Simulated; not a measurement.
**Al2H4O: reading failed and doubtful runs**

Aim: try 3 inputs for Al2H4O as typed, read how each ends, and find what has to change.

Program: an electronic-structure code, Gaussian basis. Level of theory: the settings change from run to run. These are calculated values, not measurements.

**1. The geometry**

The geometry comes from an earlier relaxation with PBE0-D4 in a triple-zeta def2 set; it is a stationary point, not always the lowest conformer.

7 atoms, charge 0, spin multiplicity 1.

Atoms are counted from 1 here; the program's logs count them from 0.

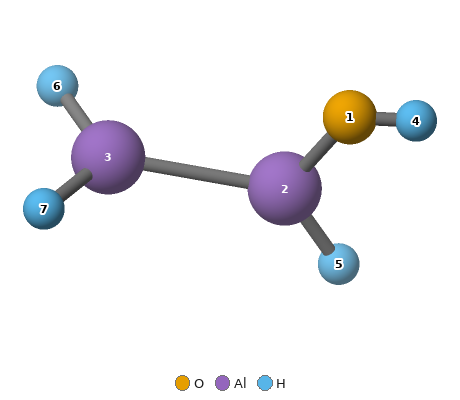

The structure; oxygen amber, aluminium purple, hydrogen blue; atoms are numbered from 1 in the order of the file.

**2. Input 1**

in.yaml reads:

```yaml
crystal:
  periodic: [false, false, false]
  atoms:
    - {symbol: O, position_ang: [-1.761142, -0.901764, -0.372930]}
    - {symbol: Al, position_ang: [-0.424051, 0.060226, -0.815782]}
    - {symbol: Al, position_ang: [1.332174, 0.339367, 1.062632]}
    - {symbol: H, position_ang: [-2.486374, -1.090704, -0.967632]}
    - {symbol: H, position_ang: [-0.413066, 0.659674, -2.297365]}
    - {symbol: H, position_ang: [2.554984, -0.670254, 1.230417]}
    - {symbol: H, position_ang: [1.258574, 1.535355, 2.114761]}
basis:
  gaussian: {orbitals: def2-SVP, final_grid: {core_spheres: 8, valence_spheres: 7, degree: 23}}
hamiltonian: {xc: {name: HF}}
correlation: {method: mp2, frozen_orbitals: {O: 9}}
output: {forces: true}
```

The run is started by

```
$ dft run in.yaml --threads 2 --pin off --events-out ev --progress --plain --max-ram 4352MiB
```

Log:

```text
Functional definition: HF
  name "HF"
  cite "Fock, Z. Phys. 61, 126 (1930) doi:10.1007/BF01340294"
  parent pbe
  exchange = exact_x
  correlation = 0
Error: "frozen_orbitals" has no count for Al
```

It took 0.05 s on 2 threads of Arm Neoverse V2, shared host.

What is wrong: The program refused the input. Frozen orbitals are typed for one element alone, and the program wants a count for each. To mend it, leave frozen_orbitals out, or give every element a count that its core really has.

**3. Input 2**

in.yaml reads:

```yaml
crystal:
  periodic: [false, false, false]
  atoms:
    - {symbol: O, position_ang: [-1.761142, -0.901764, -0.372930]}
    - {symbol: Al, position_ang: [-0.424051, 0.060226, -0.815782]}
    - {symbol: Al, position_ang: [1.332174, 0.339367, 1.062632]}
    - {symbol: H, position_ang: [-2.486374, -1.090704, -0.967632]}
    - {symbol: H, position_ang: [-0.413066, 0.659674, -2.297365]}
    - {symbol: H, position_ang: [2.554984, -0.670254, 1.230417]}
    - {symbol: H, position_ang: [1.258574, 1.535355, 2.114761]}
basis:
  gaussian: {orbitals: 6-31G, final_grid: {core_spheres: 8, valence_spheres: 7, degree: 23}}
magnetization: {spin_polarized: true, initial_magnetization: 1}
hamiltonian: {xc: {name: PBE0}, dispersion: d3bjatm}
output: {forces: true}
```

Launched as before.

Log:

```text
Error: a molecule whose nuclei and cores have a total charge of 38 cannot have a net charge of 0 together with 1 unpaired electrons
```

Wall time 0.05 s (2 threads of Arm Neoverse V2, shared host).

What is wrong: The program refused the input. The number of unpaired electrons doesn't fit the electron count. Fix: make charge and initial_magnetization agree: an even electron count takes an even number of unpaired electrons.

**4. Input 3**

in.yaml reads:

```yaml
crystal:
  periodic: [false, false, false]
  atoms:
    - {symbol: O, position_ang: [-1.788512, -0.908586, -0.390477]}
    - {symbol: Al, position_ang: [-0.330588, 0.070390, -0.896375]}
    - {symbol: Al, position_ang: [1.397888, 0.332470, 1.038808]}
    - {symbol: H, position_ang: [-2.444802, -1.090313, -0.981238]}
    - {symbol: H, position_ang: [-0.356667, 0.727144, -2.322242]}
    - {symbol: H, position_ang: [2.371571, -0.762858, 1.264100]}
    - {symbol: H, position_ang: [1.094066, 1.555734, 2.048921]}
basis:
  gaussian: {orbitals: LANL2DZ}
hamiltonian: {xc: {name: B97M-V}}
output: {forces: true}
```

Launched as before.

Log:

```text
Error: <dir> can't be read: No such file or directory (os error 2)
```

Run time: 0.05 s. Hardware: 2 threads of Arm Neoverse V2, shared host.

**Diagnosis.** The program refused the input before any cycle. The line that matters: «<dir> can't be read: No such file or directory (os error 2)» No basis of that name is known. The cure: choose a basis that the program's library holds for every element. Its coordinates are also moved off the relaxed structure.

**5. How the tries ended**

```tsv
input	level	ended	cause	time
1	MP2/def2-SVP	refused	frozen orbitals are typed for one element alone, and the program wants a count for each	0.05 s
2	PBE0/6-31G	refused	the number of unpaired electrons doesn't fit the electron count	0.05 s
3	B97M-V/LANL2DZ	refused	no basis of that name is known	0.05 s
```

3 refused. A refusal costs next to no computing time.
